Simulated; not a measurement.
# TiSe₂: projected density of states

TiSe₂ (space group P3̄m1, No. 164), a = 3.536 Å and c = 6.004 Å. An r²SCAN calculation by the program (a plane-wave cutoff of 500 eV and 12 × 12 × 6 k-points); the density of states was taken on 12 × 12 × 8 k-points. The curves are smoothed (Gaussian, σ = 0.1 eV). Zero is the Fermi level.

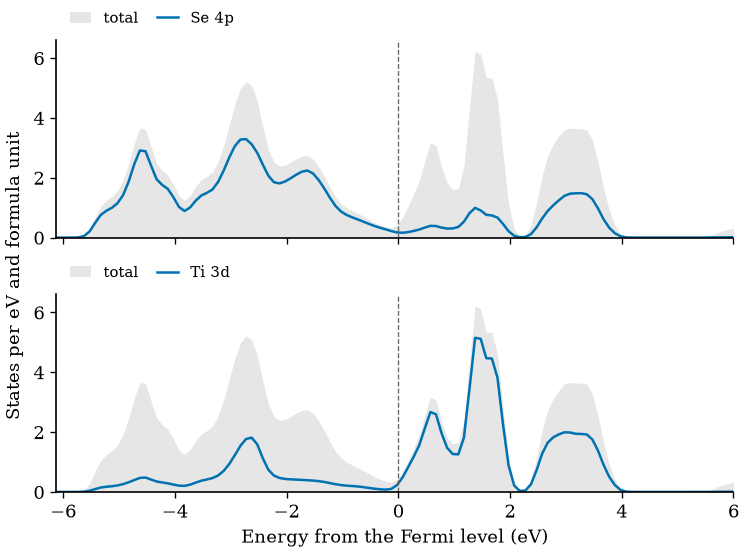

At the Fermi level the density of states is 0.47 states per eV and formula unit, a mix of Ti 3d (59 %) and Se 4p (38 %). That is read off the smoothed curve; the run's unsmoothed value, 0.36, hangs more on the mesh. The Fermi level lies at a dip of the curve, which within 1.5 eV rises to 2.4 below and 6.2 above. The highest peak of filled states in the plot, at about −2.7 eV, is mainly Se 4p (63 %) with Ti 3d (34 %). From the Fermi level filled states run without a break down to −5.5 eV; the lowest 1 eV of this range is mostly Se 4p (76 %) with Ti 3d (13 %).

Counted by oxidation states this would be a semiconductor: r²SCAN makes gaps too small and may have closed this one.

The run (SCF, fields at the nuclei and DOS, r2SCAN, TiSe2, 3 atoms, k-mesh 12×12×6, cutoff 500 eV, dense mesh 12×12×8) took 11 s on 4 threads of Intel Xeon at 2.60GHz (Ice Lake), shared host.
